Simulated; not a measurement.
## SnI4O12: field-gradient calculation

- system: SnI4O12 (P-1, 17 atoms in the cell)
- method: DFT, PBE, plane waves, PAW, no spin polarisation

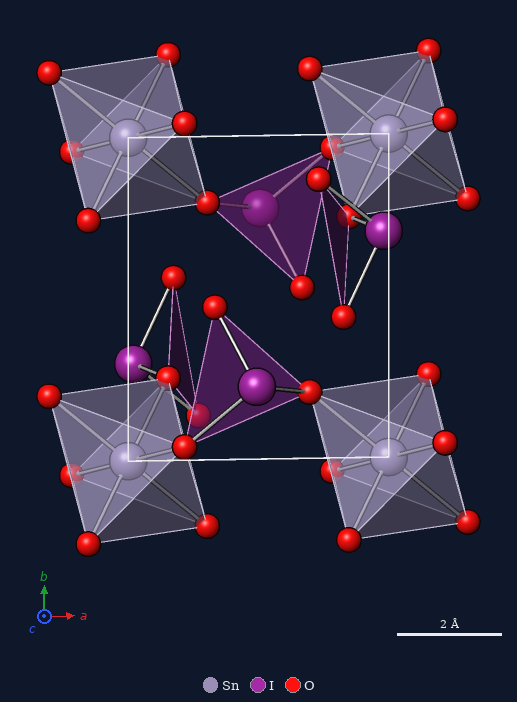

**Figure 1.** The structure (polyhedral view of the cell of the calculation, along the c axis; polyhedra are completed across the faces of the cell).

**Input file**
```yaml
crystal:
  lattice:
    - [5.0576, 0.0, 0.0]
    - [0.1062173362, 6.279901792, 0.0]
    - [0.1980229617, 0.3361895656, 8.3774187989]
  atoms:
    - { symbol: Sn, position: [0.0, 0.0, 0.5] }
    - { symbol: I, position: [0.5061427278, 0.7762920847, 0.2371391868] }
    - { symbol: I, position: [0.4938572722, 0.2237079153, 0.7628608132] }
    - { symbol: I, position: [0.980442051, 0.6995679492, 0.8437846519] }
    - { symbol: I, position: [0.019557949, 0.3004320508, 0.1562153481] }
    - { symbol: O, position: [0.7833521226, 0.9589018899, 0.2965456038] }
    - { symbol: O, position: [0.2166478774, 0.0410981101, 0.7034543962] }
    - { symbol: O, position: [0.3032712757, 0.7953946197, 0.4241508098] }
    - { symbol: O, position: [0.6967287243, 0.2046053803, 0.5758491902] }
    - { symbol: O, position: [0.8469887277, 0.7454878485, 0.6368388943] }
    - { symbol: O, position: [0.1530112723, 0.2545121515, 0.3631611057] }
    - { symbol: O, position: [0.8261187479, 0.4350748894, 0.8854726723] }
    - { symbol: O, position: [0.1738812521, 0.5649251106, 0.1145273277] }
    - { symbol: O, position: [0.6673595578, 0.5283734425, 0.2905630659] }
    - { symbol: O, position: [0.3326404422, 0.4716265575, 0.7094369341] }
    - { symbol: O, position: [0.731149303, 0.8622924925, 0.9458582385] }
    - { symbol: O, position: [0.268850697, 0.1377075075, 0.0541417615] }
kpoints:
  mp_grid: { grid: [4, 4, 3] }
scf:
  occupations: { method: tetrahedron_uncorrected }
hamiltonian:
  xc: pbe
  pseudopotentials: { kind: paw }
output:
  forces: true
  stress: true
  populations: true
  efg:
    quadrupole_moments_barn: { Sn: -0.132, I: -0.68822, O: -0.02558 }
    contact_densities: true
```

Launched with:
```bash
dft run input.yaml --threads 2 --pin off --max-ram 5120MiB --backend cpu --events-out ev --progress --plain --runs-dir out
```

**Output**
```
band count auto-derived: 96 (N_el = 154.0; filled up to band 77; 94 by the electrons, moments and atoms)
Sn, I: output.efg is read without spin–orbit coupling, which moves field gradients at and beside such atoms by some per cent and up to a factor of two; PAW files take it under magnetization.noncollinear and magnetization.spin_orbit
Engine: dft, aarch64-unknown-linux-gnu
Pseudopotentials: kind: paw
Pseudopotential: Sn, paw, valence charge 14, recommended cutoff 420 eV (normal), Sn.paw
Pseudopotential: I, paw, valence charge 17, recommended cutoff 420 eV (normal), I.paw
Pseudopotential: O, paw, valence charge 6, recommended cutoff 420 eV (normal), O.paw
Functional definition: PBE
  parameter kappa = 0.804
  parameter beta = 0.06672455060314922
  exchange = pbe_x(kappa = kappa, mu = beta*pi^2/3)
  correlation = pbe_c(beta = beta)
Crystal: 17 atoms, lattice volume = 266.077 Å³
Basis set: ecut = 420 eV, 5213 PW (Γ), exchange–correlation on 72×90×120 points (8 copies of the dense FFT grid, shifted against one another)
Bands: 96, of which v1, the nominal top of the filled ones, is band 77 counted from 1 (76 counted from 0)
Symmetry: 2 space group operations
Space group: P-1 (ITA 2), of the structure as read, at distance tolerance 6.4e-5 Å
k-points: 26 of 48
Non-local potential: Sn, projectors of the file, l = 0: 2, l = 1: 2, l = 2: 2, l = 3: 2
Non-local potential: I, projectors of the file, l = 0: 2, l = 1: 2, l = 2: 2, l = 3: 2
Non-local potential: O, projectors of the file, l = 0: 2, l = 1: 2, l = 2: 1
PAW form: soft (Blöchl's): semilocal exchange-correlation on the pseudo side does not see the compensation charge
PAW one-centre angular grid: Sn, 590 points (default); XC on 64 Gauss nodes
PAW one-centre angular grid: I, 590 points (default); XC on 64 Gauss nodes
PAW one-centre angular grid: O, 110 points (default); XC on 64 Gauss nodes
Initial density: superposition of atomic densities (neutral atoms: chi_scale 0, normalization atom), corrected by the library's trained network
Initial wavefunctions: pseudopotential atomic-orbital guess
Functional: x = pbe(κ = 0.804, μ = 0.2195149727645171), c = pbe(β = 0.06672455060314922)
SCF iter   1: F=—  HF=-42863.314876 eV  |F-HF|=—  |Δ(HF+E_count)|=         —  Δρ=3.62e-3  dr2=3.11e-2  ethr=1.77e-3  ⟨swp⟩=6.5  Hψ=11053  notcnv=0  defer=153
preconditioner: auto → Resta (q_TF=auto, 2.491 Å⁻¹)  ε∞=3.8  [insulator: Δε(μ)=2.804 eV  Ē_g=14.551 eV  n_scr=68 (ndim 8)  ℏωp=24.3 eV  f_vac=0.140  ε∞_Penn≈3.8]
SCF iter   2: F=—  HF=-42863.313429 eV  |F-HF|=—  |Δ(HF+E_count)|=   1.45e-3  Δρ=2.19e-3  dr2=7.77e-3  ethr=2.02e-5  ⟨swp⟩=3.7  Hψ=5463  notcnv=0  defer=322
SCF iter   3: F=—  HF=-42863.313717 eV  |F-HF|=—  |Δ(HF+E_count)|=   2.87e-4  Δρ=1.02e-3  dr2=2.63e-3  ethr=5.04e-6  ⟨swp⟩=3.0  Hψ=3600  notcnv=0  defer=322
SCF iter   4: F=—  HF=-42863.313975 eV  |F-HF|=—  |Δ(HF+E_count)|=   2.59e-4  Δρ=2.28e-4  dr2=1.75e-4  ethr=1.71e-6  ⟨swp⟩=3.0  Hψ=3480  notcnv=0  defer=322
SCF iter   5: F=—  HF=-42863.314005 eV  |F-HF|=—  |Δ(HF+E_count)|=   3.00e-5  Δρ=1.45e-4  dr2=5.85e-5  ethr=1.13e-7  ⟨swp⟩=3.0  Hψ=3644  notcnv=0  defer=322
SCF iter   6: F=—  HF=-42863.313991 eV  |F-HF|=—  |Δ(HF+E_count)|=   1.42e-5  Δρ=8.93e-5  dr2=2.40e-5  ethr=3.80e-8  ⟨swp⟩=3.0  Hψ=3696  notcnv=0  defer=322
SCF iter   7: F=—  HF=-42863.313992 eV  |F-HF|=—  |Δ(HF+E_count)|=   1.15e-6  Δρ=2.57e-5  dr2=1.62e-6  ethr=1.56e-8  ⟨swp⟩=3.0  Hψ=3292  notcnv=0  defer=322
SCF iter   8: F=—  HF=-42863.313993 eV  |F-HF|=—  |Δ(HF+E_count)|=   1.09e-6  Δρ=1.24e-5  dr2=4.11e-7  ethr=1.05e-9  ⟨swp⟩=3.0  Hψ=3830  notcnv=0  defer=322
SCF iter   9: F=-42863.313994 eV  HF=-42863.313994 eV  |F-HF|=2.91e-8  |Δ(HF+E_count)|=   2.67e-7  Δρ=3.82e-6  dr2=3.05e-8  ethr=6.49e-11  ⟨swp⟩=9.7  Hψ=13638  notcnv=0
SCF 1 converged in 9 iterations: F = -42863.313994 eV  dr2 = 3.05e-8
  greatest PAW one-centre occupation: 0.999 electrons in one spin orbital (limit 2), on the I atom at site 2 (counted from 0), in its partial waves of l = 2
```

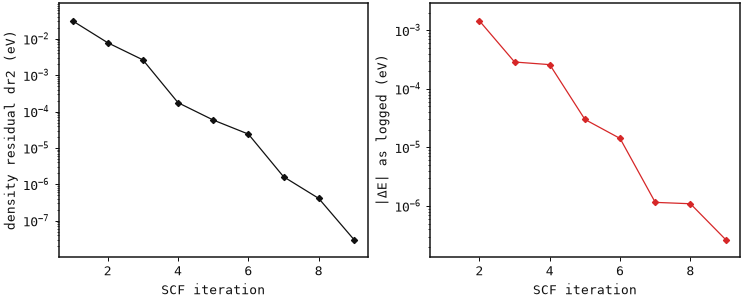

**Figure 2.** Convergence of the self-consistent field: density residual dr2 and size of the energy change against the SCF iteration. The residual falls at every step.

```
SCF converged after 9 iterations
Free energy (F): -42863.313994 eV
Harris-Foulkes:  -42863.313994 eV  (|F-HF|=2.91e-8)
Internal energy: -42863.313994 eV  (E = F + TS)
E sigma→0 (E₀):  -42863.313994 eV
Fermi energy:    5.783367 eV
--- Per-component energies (eV) ---
  E_band       = -1907.834455
  E_kinetic    = 3047.257794
  E_local      = -14000.076408  (includes V_loc(G=0)·N_el)
  E_nonlocal   = 179.114542
  E_hartree    = 6523.811423
  E_xc         = -1774.486864
  E_vxc        = -1733.580681  (∫ρ·V_xc dr)
  E_paw        = -25298.978604  (= ΣΔE_a)
  E_vpaw       = -2448.197063  (= ΣTr[D̂ρ^β])
  E_aug_tail   = 0.029054  (compensation charges beyond the density's cutoff)
  E_ewald      = -11539.984930
  E_smearing   = -0.000000  (= −TS)
  E_closure    = 0.000000  (closes the sum)
  Σ components = -42863.313994   (vs F -42863.313994, Δ=0.00e0)
--- Forces (eV/Å), atoms counted from 1 ---
  atom   1  Sn     0.00000000     0.00000000     0.00000000
  atom   2  I      0.00855049     0.01197313    -0.00582158
  atom   3  I     -0.00855049    -0.01197313     0.00582158
  atom   4  I      0.00508316     0.01136507    -0.00977662
  atom   5  I     -0.00508316    -0.01136507     0.00977662
  atom   6  O     -0.00517786    -0.00467871    -0.00463296
  atom   7  O      0.00517786     0.00467871     0.00463296
  atom   8  O     -0.00176457     0.00394003     0.00457478
  atom   9  O      0.00176457    -0.00394003    -0.00457478
  atom  10  O     -0.00437849     0.00123955     0.00087784
  atom  11  O      0.00437849    -0.00123955    -0.00087784
  atom  12  O      0.00536729     0.00818407     0.00195866
  atom  13  O     -0.00536729    -0.00818407    -0.00195866
  atom  14  O      0.00033147     0.00030789    -0.00074878
  atom  15  O     -0.00033147    -0.00030789     0.00074878
  atom  16  O     -0.00533489     0.00161160     0.00264465
  atom  17  O      0.00533489    -0.00161160    -0.00264465
  max |Σ_I F_I| component: 0.00e0 eV/Å
--- Stress (GPa, compression-positive) ---
        2.276179      -0.128679       0.126686
       -0.128679       1.955592       0.196564
        0.126686       0.196564       2.062250
  P = ⅓ Tr σ = 2.0980 GPa (20.980 kbar)
--- PAW observables at the nuclei: V_zz in 10²¹ V/m², potentials from the cell's mean, atoms counted from 1 ---
  atom   1  Sn V_zz =    -5.511193   η = 0.5090   by run symmetry: allowed   C_q = +17.5903 MHz
            electrostatic potential = -8169.356742 V   contact ρ = 1236242.992067 e/Å³
  atom   2  I  V_zz =   -51.822927   η = 0.4921   by run symmetry: allowed   C_q = +862.3898 MHz
            electrostatic potential = -8884.182312 V   contact ρ = 1604025.085659 e/Å³
  atom   3  I  V_zz =   -51.822927   η = 0.4921   by run symmetry: allowed   C_q = +862.3898 MHz
            electrostatic potential = -8884.182312 V   contact ρ = 1604025.085659 e/Å³
  atom   4  I  V_zz =   -50.205006   η = 0.1904   by run symmetry: allowed   C_q = +835.4658 MHz
            electrostatic potential = -8884.246262 V   contact ρ = 1604022.317541 e/Å³
  atom   5  I  V_zz =   -50.205006   η = 0.1904   by run symmetry: allowed   C_q = +835.4658 MHz
            electrostatic potential = -8884.246262 V   contact ρ = 1604022.317541 e/Å³
  atom   6  O  V_zz =   +12.922352   η = 0.5780   by run symmetry: allowed   C_q = -7.9928 MHz
            electrostatic potential = -622.238652 V   contact ρ = 2159.194145 e/Å³
  atom   7  O  V_zz =   +12.922352   η = 0.5780   by run symmetry: allowed   C_q = -7.9928 MHz
            electrostatic potential = -622.238652 V   contact ρ = 2159.194145 e/Å³
  atom   8  O  V_zz =   +14.468060   η = 0.3656   by run symmetry: allowed   C_q = -8.9488 MHz
            electrostatic potential = -622.392381 V   contact ρ = 2159.809472 e/Å³
  atom   9  O  V_zz =   +14.468060   η = 0.3656   by run symmetry: allowed   C_q = -8.9488 MHz
            electrostatic potential = -622.392381 V   contact ρ = 2159.809472 e/Å³
  atom  10  O  V_zz =   +13.962305   η = 0.6176   by run symmetry: allowed   C_q = -8.6360 MHz
            electrostatic potential = -622.316150 V   contact ρ = 2160.350294 e/Å³
  atom  11  O  V_zz =   +13.962305   η = 0.6176   by run symmetry: allowed   C_q = -8.6360 MHz
            electrostatic potential = -622.316150 V   contact ρ = 2160.350294 e/Å³
  atom  12  O  V_zz =   +14.707426   η = 0.4482   by run symmetry: allowed   C_q = -9.0969 MHz
            electrostatic potential = -622.451737 V   contact ρ = 2160.560777 e/Å³
  atom  13  O  V_zz =   +14.707426   η = 0.4482   by run symmetry: allowed   C_q = -9.0969 MHz
            electrostatic potential = -622.451737 V   contact ρ = 2160.560777 e/Å³
  atom  14  O  V_zz =   +15.491146   η = 0.2336   by run symmetry: allowed   C_q = -9.5816 MHz
            electrostatic potential = -622.803613 V   contact ρ = 2161.442945 e/Å³
  atom  15  O  V_zz =   +15.491146   η = 0.2336   by run symmetry: allowed   C_q = -9.5816 MHz
            electrostatic potential = -622.803613 V   contact ρ = 2161.442945 e/Å³
  atom  16  O  V_zz =   +13.129816   η = 0.3011   by run symmetry: allowed   C_q = -8.1211 MHz
            electrostatic potential = -622.770534 V   contact ρ = 2160.998863 e/Å³
  atom  17  O  V_zz =   +13.129816   η = 0.3011   by run symmetry: allowed   C_q = -8.1211 MHz
            electrostatic potential = -622.770534 V   contact ρ = 2160.998863 e/Å³
--- Band table (eV; the first three rows and the last of 26) ---
  k-point 0: bands = ["-41.2560", "-41.2560", "-41.2335", "-41.2335", "-41.1901", "-41.1891", "-41.1869", "-41.1837", "-41.1410", "-41.1410", "-41.1170", "-41.1170", "-41.0780", "-41.0770", "-41.0710", "-41.0709", "-41.0609", "-41.0608", "-41.0129", "-41.0123", "-15.0861", "-14.9997", "-14.5587", "-14.4434", "-14.4271", "-14.3558", "-14.0506", "-13.5429", "-13.4054", "-11.9735", "-11.8019", "-11.5666", "-11.3876", "-11.3032", "-11.1312", "-11.1112", "-10.9271", "-5.9250", "-5.9163", "-4.7256", "-4.5812", "-0.9585", "-0.7649", "-0.3792", "-0.2545", "-0.0445", "0.3801", "0.5591", "0.7702", "1.4351", "1.6374", "1.9618", "2.1346", "2.6478", "2.6983", "3.0401", "3.2853", "3.3514", "3.6494", "3.6993", "3.9176", "4.0704", "4.1708", "4.2605", "4.5307", "4.5657", "4.6472", "4.6744", "4.6775", "4.7987", "4.8124", "5.0048", "5.2337", "5.3530", "5.3612", "5.4978", "5.5771", "9.0351", "9.0760", "9.4167", "9.6711", "9.8017", "10.2124", "10.8512", "11.0717", "11.5019", "11.7411", "11.9886", "12.5743", "13.0293", "14.1104", "14.7628", "15.1621", "15.6593", "15.7463", "16.0496"]
  k-point 1: bands = ["-41.2560", "-41.2560", "-41.2335", "-41.2335", "-41.1901", "-41.1891", "-41.1869", "-41.1837", "-41.1410", "-41.1410", "-41.1170", "-41.1170", "-41.0780", "-41.0770", "-41.0710", "-41.0709", "-41.0609", "-41.0608", "-41.0129", "-41.0123", "-15.0854", "-14.9986", "-14.5272", "-14.4433", "-14.4269", "-14.3365", "-14.1446", "-13.6144", "-13.2698", "-11.9601", "-11.8157", "-11.5872", "-11.4887", "-11.2258", "-11.1629", "-11.0531", "-10.9244", "-5.9720", "-5.8411", "-5.1590", "-4.0991", "-1.0383", "-0.9007", "-0.3008", "-0.2107", "0.0062", "0.2094", "0.4904", "1.0120", "1.5289", "1.6119", "1.9609", "2.2813", "2.4571", "2.7603", "3.0403", "3.1216", "3.3141", "3.4722", "3.6914", "3.8611", "3.9579", "4.1827", "4.4401", "4.4930", "4.6264", "4.6481", "4.6792", "4.7898", "4.8357", "4.9771", "5.0355", "5.2423", "5.3018", "5.3552", "5.4232", "5.5729", "8.8801", "9.1400", "9.4257", "9.7612", "9.8135", "10.2079", "10.8340", "11.3059", "11.4740", "11.6483", "11.8912", "12.5073", "13.0021", "14.1851", "14.9910", "15.1458", "15.6069", "15.8697", "16.0985"]
  k-point 2: bands = ["-41.2560", "-41.2560", "-41.2335", "-41.2335", "-41.1901", "-41.1891", "-41.1869", "-41.1837", "-41.1410", "-41.1410", "-41.1170", "-41.1170", "-41.0780", "-41.0770", "-41.0710", "-41.0709", "-41.0609", "-41.0608", "-41.0129", "-41.0123", "-15.0941", "-14.9996", "-14.5277", "-14.4433", "-14.4271", "-14.3088", "-13.9693", "-13.7419", "-13.4231", "-11.9272", "-11.7741", "-11.5532", "-11.4866", "-11.2281", "-11.1935", "-11.0277", "-10.9446", "-5.9308", "-5.7880", "-4.9045", "-4.5845", "-1.0941", "-0.6811", "-0.2638", "-0.0611", "0.2030", "0.3003", "0.5849", "1.0430", "1.1503", "1.5365", "1.8104", "1.9511", "2.2963", "2.9170", "3.0886", "3.1904", "3.4105", "3.6577", "3.7369", "3.9714", "4.0867", "4.1666", "4.2519", "4.3737", "4.4857", "4.5379", "4.6444", "4.6979", "4.8067", "4.9592", "5.1017", "5.1871", "5.2860", "5.3836", "5.5305", "5.6154", "9.0026", "9.3594", "9.5685", "9.7284", "10.1184", "10.3611", "10.7279", "11.2134", "11.2319", "11.5352", "11.8919", "12.3393", "12.7378", "14.3776", "14.9735", "15.3149", "15.5874", "15.7897", "16.1577"]
  k-point 25: bands = ["-41.2561", "-41.2560", "-41.2335", "-41.2335", "-41.1901", "-41.1891", "-41.1869", "-41.1837", "-41.1410", "-41.1410", "-41.1170", "-41.1170", "-41.0780", "-41.0770", "-41.0710", "-41.0709", "-41.0608", "-41.0608", "-41.0129", "-41.0122", "-15.1489", "-15.0652", "-14.4987", "-14.4415", "-14.4272", "-13.9489", "-13.9062", "-13.6427", "-13.5077", "-12.2507", "-11.8180", "-11.5938", "-11.4496", "-11.3315", "-11.2714", "-11.1429", "-10.9081", "-5.5407", "-5.2001", "-4.9868", "-4.8935", "-1.8657", "-0.6651", "-0.4798", "-0.2204", "0.1755", "0.3644", "0.5787", "0.9006", "1.4009", "1.5145", "1.6329", "2.2547", "2.5520", "2.8414", "3.1227", "3.3991", "3.6883", "3.7984", "3.9727", "3.9924", "4.2370", "4.2539", "4.2832", "4.3626", "4.4763", "4.5749", "4.6982", "4.7888", "4.8476", "4.9531", "4.9819", "5.0679", "5.1120", "5.3475", "5.3731", "5.6805", "8.7097", "9.4300", "9.6299", "9.7481", "10.0354", "10.5637", "10.6454", "11.1739", "11.4412", "11.6816", "12.0849", "12.1843", "12.9076", "14.7867", "15.0837", "15.6179", "15.8216", "16.0396", "16.2633"]
--- Löwdin populations: 17 sites ---
  site symbol       q [e]
     0     Sn     12.2963
     1      I     14.5841
     2      I     14.5841
     3      I     14.6079
     4      I     14.6079
     5      O      6.8396
     6      O      6.8396
     7      O      6.7757
     8      O      6.7757
     9      O      6.7649
    10      O      6.7649
    11      O      6.8720
    12      O      6.8720
    13      O      6.7919
    14      O      6.7919
    15      O      6.8762
    16      O      6.8762
  spilling = 0.009604 (of n_electrons = 154.000000)
```

**File populations.tsv**
```
# site	symbol	l	j	q
# orbitals = lowdin
# n_electrons = 154.000000
# spilling = 0.009604
0	Sn	0_5S	-	0.903655
0	Sn	1_5P	-	1.400708
0	Sn	2_4D	-	9.991892
1	I	0_5S	-	1.797968
1	I	1_5P	-	2.790362
1	I	2_4D	-	9.995735
2	I	0_5S	-	1.797968
2	I	1_5P	-	2.790362
2	I	2_4D	-	9.995735
3	I	0_5S	-	1.805270
3	I	1_5P	-	2.806580
3	I	2_4D	-	9.996074
4	I	0_5S	-	1.805270
4	I	1_5P	-	2.806580
4	I	2_4D	-	9.996074
5	O	0_2S	-	1.804362
5	O	1_2P	-	5.035281
6	O	0_2S	-	1.804362
6	O	1_2P	-	5.035281
7	O	0_2S	-	1.805622
7	O	1_2P	-	4.970047
8	O	0_2S	-	1.805622
8	O	1_2P	-	4.970047
9	O	0_2S	-	1.818144
9	O	1_2P	-	4.946756
10	O	0_2S	-	1.818144
10	O	1_2P	-	4.946756
11	O	0_2S	-	1.873752
11	O	1_2P	-	4.998288
12	O	0_2S	-	1.873752
12	O	1_2P	-	4.998288
13	O	0_2S	-	1.874797
13	O	1_2P	-	4.917070
14	O	0_2S	-	1.874797
14	O	1_2P	-	4.917070
15	O	0_2S	-	1.884583
15	O	1_2P	-	4.991660
16	O	0_2S	-	1.884583
16	O	1_2P	-	4.991660
```

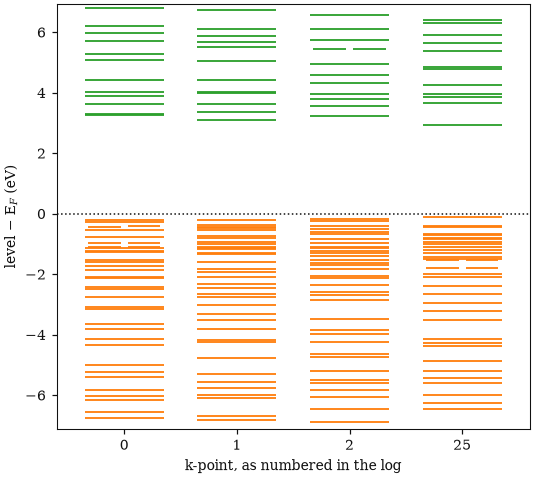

**Figure 3.** Kohn–Sham levels near the Fermi level (dotted) at the few k-points that the log prints; levels within 0.02 eV of each other stand side by side. Among these points the highest filled and lowest empty levels are 3.03 eV apart; the gap on the full mesh, 2.77 eV, has an edge at a point that isn't printed.

**Summary**

| quantity | value |
| --- | --- |
| outcome | converged |
| space group (tolerance 0.01 Å) | P-1 (2) |
| electrons treated | 154 |
| free energy | −42863.3140 eV |
| Fermi energy | 5.783 eV |
| gap on the k-point mesh | 2.77 eV |
| pressure | 2.10 GPa |
| field gradient V_zz (10²¹ V/m²) | Sn −5.51, I −51.82, I −51.82, I −50.21, I −50.21, O 12.92, O 12.92, O 14.47 (the first 8 of 17 sites) |
| largest force (length of the vector) | 0.016 eV/Å |
| hardware | 2 threads of Arm Neoverse V2, 24 GiB of memory available, shared host |
| wall time | 26 s (CPU time 52 s) |
| peak memory | 0.9 GiB |

**Notes**

Settings chosen away from the usual ones: scf.occupations.width = null, scf.occupations.method = "tetrahedron_uncorrected". The program warns: the field gradients leave out spin–orbit coupling.
